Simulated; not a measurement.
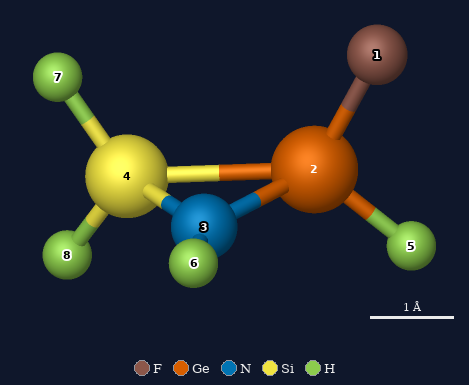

**Figure 1.** The input geometry (ball-and-stick view, seen at a tilt; atoms are numbered from 1 in the order of the input). Sticks mark near contacts.

## Run report: GeSiNH4F, molecular dynamics (part 1 of 2)

GeSiNH4F, SMILES [F][GeH]1[NH][SiH2]1, computed with RKS BLYP-d3bjatm/6-31G*.

The geometry comes from this level: PBE0-D4/def2-TZVP. Figures and captions count atoms from 1; the log counts them from 0 in places.

What the program printed:
```
Functional definition: BLYP
  name "BLYP"
  cite "Becke, Phys. Rev. A 38, 3098 (1988) doi:10.1103/PhysRevA.38.3098"
  cite "Lee, Yang & Parr, Phys. Rev. B 37, 785 (1988) doi:10.1103/PhysRevB.37.785"
  parameter beta = 0.0042
  parameter a = 0.04918
  parameter b = 0.132
  parameter c = 0.2533
  parameter d = 0.349
  exchange = b88_x(beta = beta)
  correlation = lyp_c(a = a, b = b, c = c, d = d)
1049 factors; their error is unknown
mean field evaluation 1: about -68648.4320 eV, gradient 8.0e1 eV
mean field evaluation 2: about -68561.4938 eV, gradient 1.7e2 eV
mean field evaluation 4: about -68659.6193 eV, gradient 2.2e1 eV
mean field evaluation 8: about -68660.4766 eV, gradient 1.2e-1 eV
mean field evaluation 16: about -68660.4215 eV, gradient 3.7e-4 eV
mean field -68660.42154284 eV, -2523.2239519940 hartree, gradient 1.7e-5 eV, S^2 0.000000; 0 other end points of the search recorded, 0 dependent functions left out
the calculation of the forces begins
reference -68660.42188572 eV, -2523.2239645948 hartree; 33, 33 occupied and 59, 59 virtual orbitals, 1049 factors
md step     0: t =     0.00 fs  T =   500.0 K  F+E_penalty+E_count = -68660.78572870 eV  E_kin = 0.387780 eV  conserved = -68660.39794870 eV  (28 SCF iters)
these checks for a lower state are left out or cut short: starts, cluster_reference, orbital_swaps, neighbouring_geometries, increment
1049 factors; their error is unknown
mean field -68660.36693654 eV, -2523.2219452496 hartree, gradient 2.0e-5 eV, S^2 0.000000; 0 other end points of the search recorded, 0 dependent functions left out
the calculation of the forces begins
reference -68660.36727961 eV, -2523.2219578574 hartree; 33, 33 occupied and 59, 59 virtual orbitals, 1049 factors
md step     1: t =     2.00 fs  T =   443.1 K  F+E_penalty+E_count = -68660.72940182 eV  E_kin = 0.343626 eV  conserved = -68660.38578015 eV  (30 SCF iters, 5 dispersion substeps)
[... from here on the SCF iterations and repeated set-up lines of each step are left out, up to the last step ...]
md step     2: t =     4.00 fs  T =   392.5 K  F+E_penalty+E_count = -68660.68657768 eV  E_kin = 0.304424 eV  conserved = -68660.38219019 eV  (29 SCF iters, 5 dispersion substeps)
md step     3: t =     6.00 fs  T =   407.9 K  F+E_penalty+E_count = -68660.70863404 eV  E_kin = 0.316350 eV  conserved = -68660.39240120 eV  (29 SCF iters, 5 dispersion substeps)
md step     4: t =     8.00 fs  T =   353.7 K  F+E_penalty+E_count = -68660.66105064 eV  E_kin = 0.274349 eV  conserved = -68660.38694210 eV  (29 SCF iters, 5 dispersion substeps)
md step     5: t =    10.00 fs  T =   283.2 K  F+E_penalty+E_count = -68660.60136615 eV  E_kin = 0.219666 eV  conserved = -68660.38210192 eV  (30 SCF iters, 5 dispersion substeps)
md step     6: t =    12.00 fs  T =   279.3 K  F+E_penalty+E_count = -68660.59948786 eV  E_kin = 0.216600 eV  conserved = -68660.38350623 eV  (30 SCF iters, 5 dispersion substeps)
md step     7: t =    14.00 fs  T =   328.6 K  F+E_penalty+E_count = -68660.64144774 eV  E_kin = 0.254826 eV  conserved = -68660.38755749 eV  (29 SCF iters, 5 dispersion substeps)
md step     8: t =    16.00 fs  T =   341.5 K  F+E_penalty+E_count = -68660.65846642 eV  E_kin = 0.264823 eV  conserved = -68660.39500279 eV  (30 SCF iters, 5 dispersion substeps)
md step     9: t =    18.00 fs  T =   276.0 K  F+E_penalty+E_count = -68660.59037762 eV  E_kin = 0.214027 eV  conserved = -68660.37816293 eV  (30 SCF iters, 5 dispersion substeps)
md step    10: t =    20.00 fs  T =   304.0 K  F+E_penalty+E_count = -68660.62308223 eV  E_kin = 0.235758 eV  conserved = -68660.38964339 eV  (30 SCF iters, 5 dispersion substeps)
md step    11: t =    22.00 fs  T =   325.3 K  F+E_penalty+E_count = -68660.64010352 eV  E_kin = 0.252261 eV  conserved = -68660.39078935 eV  (31 SCF iters, 5 dispersion substeps)
md step    12: t =    24.00 fs  T =   281.6 K  F+E_penalty+E_count = -68660.59759712 eV  E_kin = 0.218392 eV  conserved = -68660.38282860 eV  (32 SCF iters, 5 dispersion substeps)
md step    13: t =    26.00 fs  T =   284.4 K  F+E_penalty+E_count = -68660.59861611 eV  E_kin = 0.220533 eV  conserved = -68660.38241607 eV  (32 SCF iters, 5 dispersion substeps)
md step    14: t =    28.00 fs  T =   356.6 K  F+E_penalty+E_count = -68660.65780830 eV  E_kin = 0.276580 eV  conserved = -68660.38645299 eV  (31 SCF iters, 5 dispersion substeps)
md step    15: t =    30.00 fs  T =   413.0 K  F+E_penalty+E_count = -68660.70831843 eV  E_kin = 0.320327 eV  conserved = -68660.39436175 eV  (29 SCF iters, 5 dispersion substeps)
md step    16: t =    32.00 fs  T =   351.8 K  F+E_penalty+E_count = -68660.65283437 eV  E_kin = 0.272823 eV  conserved = -68660.38757193 eV  (31 SCF iters, 5 dispersion substeps)
md step    17: t =    34.00 fs  T =   299.2 K  F+E_penalty+E_count = -68660.60422038 eV  E_kin = 0.232043 eV  conserved = -68660.38081754 eV  (31 SCF iters, 5 dispersion substeps)
md step    18: t =    36.00 fs  T =   322.0 K  F+E_penalty+E_count = -68660.63381727 eV  E_kin = 0.249761 eV  conserved = -68660.39380925 eV  (29 SCF iters, 5 dispersion substeps)
md step    19: t =    38.00 fs  T =   258.6 K  F+E_penalty+E_count = -68660.57848813 eV  E_kin = 0.200549 eV  conserved = -68660.38880449 eV  (30 SCF iters, 5 dispersion substeps)
md step    20: t =    40.00 fs  T =   154.0 K  F+E_penalty+E_count = -68660.48630878 eV  E_kin = 0.119400 eV  conserved = -68660.37863122 eV  (29 SCF iters, 5 dispersion substeps)
md step    21: t =    42.00 fs  T =   164.9 K  F+E_penalty+E_count = -68660.49649448 eV  E_kin = 0.127855 eV  conserved = -68660.38109847 eV  (30 SCF iters, 5 dispersion substeps)
md step    22: t =    44.00 fs  T =   263.0 K  F+E_penalty+E_count = -68660.57940597 eV  E_kin = 0.204004 eV  conserved = -68660.38894814 eV  (29 SCF iters, 5 dispersion substeps)
md step    23: t =    46.00 fs  T =   305.5 K  F+E_penalty+E_count = -68660.61671303 eV  E_kin = 0.236928 eV  conserved = -68660.39487015 eV  (29 SCF iters, 5 dispersion substeps)
md step    24: t =    48.00 fs  T =   245.8 K  F+E_penalty+E_count = -68660.55367393 eV  E_kin = 0.190659 eV  conserved = -68660.37967128 eV  (29 SCF iters, 5 dispersion substeps)
md step    25: t =    50.00 fs  T =   290.5 K  F+E_penalty+E_count = -68660.59131806 eV  E_kin = 0.225290 eV  conserved = -68660.38431169 eV  (29 SCF iters, 5 dispersion substeps)
md step    26: t =    52.00 fs  T =   376.9 K  F+E_penalty+E_count = -68660.67056125 eV  E_kin = 0.292335 eV  conserved = -68660.39863790 eV  (30 SCF iters, 5 dispersion substeps)
md step    27: t =    54.00 fs  T =   293.9 K  F+E_penalty+E_count = -68660.59001054 eV  E_kin = 0.227926 eV  conserved = -68660.38471006 eV  (31 SCF iters, 5 dispersion substeps)
md step    28: t =    56.00 fs  T =   196.1 K  F+E_penalty+E_count = -68660.50634339 eV  E_kin = 0.152090 eV  conserved = -68660.37857201 eV  (30 SCF iters, 5 dispersion substeps)
md step    29: t =    58.00 fs  T =   224.3 K  F+E_penalty+E_count = -68660.52789039 eV  E_kin = 0.173976 eV  conserved = -68660.37977952 eV  (30 SCF iters, 5 dispersion substeps)
these checks for a lower state are left out or cut short: starts, cluster_reference, orbital_swaps, neighbouring_geometries, increment
1049 factors; their error is unknown
mean field -68660.27156305 eV, -2523.2184403385 hartree, gradient 8.1e-6 eV, S^2 0.000000; 0 other end points of the search recorded, 0 dependent functions left out
the calculation of the forces begins
reference -68660.27191011 eV, -2523.2184530928 hartree; 33, 33 occupied and 59, 59 virtual orbitals, 1049 factors
1049 factors; their error is unknown
mean field evaluation 256: about -68659.9702 eV, gradient 1.4e1 eV
mean field -68660.27156305 eV, -2523.2184403385 hartree, gradient 9.8e-6 eV, S^2 0.000000; 1 other end points of the search recorded, 0 dependent functions left out
the calculation of the forces begins
reference -68660.27191011 eV, -2523.2184530928 hartree; 33, 33 occupied and 59, 59 virtual orbitals, 1049 factors
md step    30: t =    60.00 fs  T =   336.1 K  F+E_penalty+E_count = -68660.62585750 eV  E_kin = 0.260681 eV  conserved = -68660.39321729 eV  (29 SCF iters, 5 dispersion substeps)
```

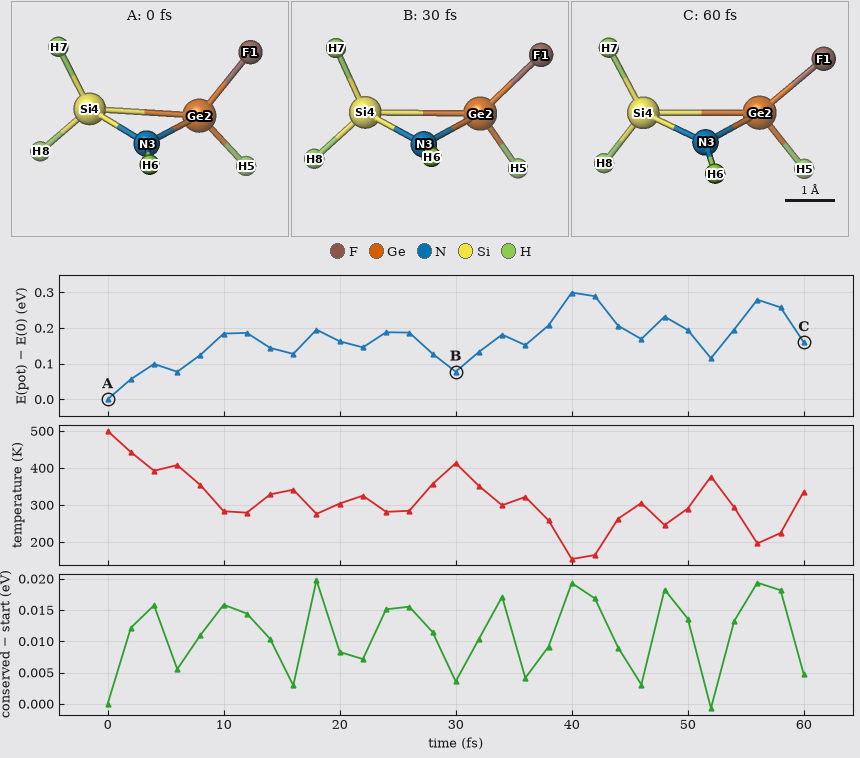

**Figure 2.** Frames of the molecular dynamics (ball-and-stick, seen at a tilt) above the curves, on which the letters mark them. The trajectory kept here has 31 frames over 60 fs. The temperature starts at 500 K, ranges from 154 to 500 K and averages 281 K over the second half. The potential energy ends 0.160 eV above its first value. The conserved quantity stays within 0.02 eV. After an unweighted best fit of the last frame on the first, the root-mean-square displacement is 0.18 Å, and F1 has moved furthest (0.30 Å).

```
Total energy: -68660.62620457 eV, -2523.2314731738 hartree
Atom 0 at    -0.727383     2.530249     0.443763 Å, force    -0.157159    -0.272107     0.290988 eV/Å
Atom 1 at    -0.282759     1.060914    -0.466920 Å, force     0.434381    -0.365505    -0.084679 eV/Å
Atom 2 at     0.935054    -0.135872     0.431412 Å, force    -0.841576     0.084646    -0.290350 eV/Å
Atom 3 at    -0.364123    -1.303895     0.013205 Å, force     0.511310     1.677690     0.409552 eV/Å
Atom 4 at     0.415323     1.799421    -1.668041 Å, force    -0.038155    -0.231133    -0.062982 eV/Å
Atom 5 at     1.934706    -0.038863     0.658887 Å, force    -0.342880    -0.513398     0.032371 eV/Å
Atom 6 at    -1.370469    -1.808179     1.055061 Å, force     0.558733    -0.016947    -0.373270 eV/Å
Atom 7 at    -0.062349    -2.253622    -1.094678 Å, force    -0.124654    -0.363246     0.078369 eV/Å
Dipole moment:     0.194611    -0.565505    -0.167426 e Å
```

Trajectory as extended XYZ (Å, eV, eV/Å), 31 frames, from step=0 to step=30:
```
8
Properties=species:S:1:pos:R:3:forces:R:3 step=0 time_fs=0.0 energy=-68660.78573 temperature=500.0
F    -0.8205    2.3048    0.5541   -0.3084   0.6609   0.4960
Ge   -0.2305    1.0533   -0.5125   -0.3569   0.1640  -0.5739
N     0.9186   -0.1109    0.3528    0.6048   0.0288   0.1511
Si   -0.4183   -1.1495    0.0770   -0.5451  -0.7162  -0.0659
H     0.3466    1.8352   -1.6982    0.1923   0.1918  -0.3379
H     1.8165   -0.1235    0.8070    0.5594  -0.0079   0.2895
H    -1.2599   -1.5746    1.2259   -0.1482  -0.1034   0.1651
H    -0.2604   -2.2921   -0.8620    0.0021  -0.2179  -0.1241
8
Properties=species:S:1:pos:R:3:forces:R:3 step=1 time_fs=2.0 energy=-68660.72940 temperature=443.1
F    -0.8173    2.3206    0.5511   -0.2415   0.4911   0.4107
Ge   -0.2320    1.0520   -0.5102   -0.2390   0.6692  -1.0057
N     0.9251   -0.1048    0.3521    0.6340  -0.2850   0.3522
Si   -0.4178   -1.1586    0.0781    0.4182  -0.2867  -1.4311
H     0.3139    1.8825   -1.7412   -0.0026  -0.2257   0.2089
H     1.8156   -0.1519    0.8343    0.3113   0.0866   0.1370
H    -1.2746   -1.6032    1.1115   -0.9703  -0.4236   1.4169
H    -0.2652   -2.3153   -0.8610    0.0898  -0.0259  -0.0890
8
Properties=species:S:1:pos:R:3:forces:R:3 step=2 time_fs=4.0 energy=-68660.68658 temperature=392.5
F    -0.8145    2.3374    0.5489   -0.1654   0.2892   0.2986
Ge   -0.2337    1.0511   -0.5085   -0.2210   1.0635  -1.2081
N     0.9334   -0.0995    0.3523    1.0283  -0.6434   0.7645
Si   -0.4167   -1.1682    0.0772    0.5478  -0.2605  -1.5946
H     0.2810    1.9211   -1.7763   -0.0882  -0.5108   0.5626
H     1.8266   -0.1769    0.8669   -0.3451   0.2179  -0.2615
H    -1.3265   -1.6481    1.0514   -0.9230  -0.3228   1.4574
H    -0.2666   -2.3396   -0.8635    0.1666   0.1669  -0.0187
8
Properties=species:S:1:pos:R:3:forces:R:3 step=3 time_fs=6.0 energy=-68660.70863 temperature=407.9
F    -0.8121    2.3549    0.5473   -0.0899   0.0708   0.1761
Ge   -0.2356    1.0507   -0.5073   -0.2738   1.2209  -1.0921
N     0.9445   -0.0960    0.3547    0.6773  -0.9072   0.7270
Si   -0.4148   -1.1781    0.0741   -0.2351  -0.5738  -0.7040
H     0.2448    1.9401   -1.7898   -0.0569  -0.6023   0.6428
H     1.8244   -0.1937    0.8895   -0.3137   0.2915  -0.2807
H    -1.4137   -1.7053    1.0470    0.0768   0.2301   0.4947
H    -0.2617   -2.3574   -0.8666    0.2153   0.2700   0.0363
8
Properties=species:S:1:pos:R:3:forces:R:3 step=4 time_fs=8.0 energy=-68660.66105 temperature=353.7
F    -0.8099    2.3724    0.5461   -0.0238  -0.1420   0.0574
Ge   -0.2375    1.0509   -0.5068   -0.3515   1.0991  -0.6619
N     0.9575   -0.0950    0.3591   -0.3591  -0.9897   0.2058
Si   -0.4133   -1.1889    0.0701   -0.8061  -0.6145   0.0486
H     0.2064    1.9361   -1.7787    0.0669  -0.4960   0.4494
H     1.8102   -0.1992    0.9013    0.3433   0.2588   0.1069
H    -1.4980   -1.7537    1.0617    0.8995   0.6419  -0.2397
H    -0.2484   -2.3649   -0.8684    0.2307   0.2424   0.0334
8
Properties=species:S:1:pos:R:3:forces:R:3 step=5 time_fs=10.0 energy=-68660.60137 temperature=283.2
F    -0.8077    2.3897    0.5450    0.0276  -0.3295  -0.0506
Ge   -0.2397    1.0518   -0.5066   -0.4450   0.7236   0.0438
N     0.9694   -0.0967    0.3641   -0.9580  -0.9958  -0.1143
Si   -0.4128   -1.2004    0.0661   -0.8839  -0.3115   0.4403
H     0.1705    1.9131   -1.7504    0.2592  -0.1957  -0.0076
H     1.8091   -0.1949    0.9172    0.5452   0.2322   0.2469
H    -1.5479   -1.7776    1.0671    1.2353   0.7704  -0.5278
H    -0.2264   -2.3631   -0.8689    0.2197   0.1062  -0.0307
8
Properties=species:S:1:pos:R:3:forces:R:3 step=6 time_fs=12.0 energy=-68660.59949 temperature=279.3
F    -0.8055    2.4063    0.5437    0.0669  -0.4822  -0.1482
Ge   -0.2421    1.0530   -0.5064   -0.5194   0.2258   0.8521
N     0.9788   -0.1011    0.3687   -0.6586  -0.9707   0.1127
Si   -0.4136   -1.2124    0.0627   -0.5738   0.1547   0.5249
H     0.1445    1.8825   -1.7223    0.4594   0.1945  -0.5790
H     1.8289   -0.1817    0.9426   -0.1288   0.2497  -0.1726
H    -1.5504   -1.7719    1.0523    1.1709   0.6823  -0.4857
H    -0.1959   -2.3572   -0.8706    0.1834  -0.0542  -0.1042
8
Properties=species:S:1:pos:R:3:forces:R:3 step=7 time_fs=14.0 energy=-68660.64145 temperature=328.6
F    -0.8031    2.4220    0.5422    0.1028  -0.6032  -0.2385
Ge   -0.2447    1.0544   -0.5057   -0.4619  -0.1017   1.3374
N     0.9863   -0.1082    0.3737   -0.5894  -0.7912   0.1662
Si   -0.4152   -1.2242    0.0600    0.1861   0.6940   0.1761
H     0.1361    1.8594   -1.7165    0.5399   0.3869  -0.8459
H     1.8437   -0.1589    0.9614   -0.5417   0.1808  -0.4136
H    -1.5080   -1.7401    1.0188    0.6542   0.3700  -0.0715
H    -0.1583   -2.3534   -0.8762    0.1101  -0.1355  -0.1103
8
Properties=species:S:1:pos:R:3:forces:R:3 step=8 time_fs=16.0 energy=-68660.65847 temperature=341.5
F    -0.8005    2.4364    0.5402    0.1397  -0.6989  -0.3214
Ge   -0.2476    1.0557   -0.5043   -0.2127  -0.0598   1.1956
N     0.9922   -0.1175    0.3791   -1.2171  -0.5027  -0.2805
Si   -0.4165   -1.2351    0.0576    1.4683   1.2882  -0.7238
H     0.1484    1.8512   -1.7430    0.4184   0.2033  -0.5191
H     1.8379   -0.1291    0.9644   -0.2009   0.0484  -0.1333
H    -1.4406   -1.6941    0.9826   -0.3843  -0.1761   0.7973
H    -0.1166   -2.3547   -0.8861   -0.0114  -0.1024  -0.0148
8
Properties=species:S:1:pos:R:3:forces:R:3 step=9 time_fs=18.0 energy=-68660.59038 temperature=276.0
F    -0.7976    2.4495    0.5376    0.1732  -0.7734  -0.3916
Ge   -0.2507    1.0569   -0.5023    0.1110   0.1676   0.7068
N     0.9948   -0.1282    0.3838   -1.9296  -0.2288  -0.8274
Si   -0.4158   -1.2442    0.0542    2.5097   1.6578  -1.5156
H     0.1768    1.8507   -1.7894    0.1869  -0.1337   0.0957
H     1.8243   -0.0975    0.9622    0.3398  -0.0518   0.2858
H    -1.3878   -1.6548    0.9769   -1.2299  -0.6148   1.5148
H    -0.0752   -2.3600   -0.8966   -0.1612  -0.0229   0.1316
```

The run behind this (8 atoms in its input) took 17 s of wall time on 4 threads of Intel Xeon Platinum 8488C. The command was `dft run in.yaml --threads 4 --pin off --events-out ev --progress --plain --max-ram 10444MiB`. The host was shared, so the time is rough. The program was a development build.
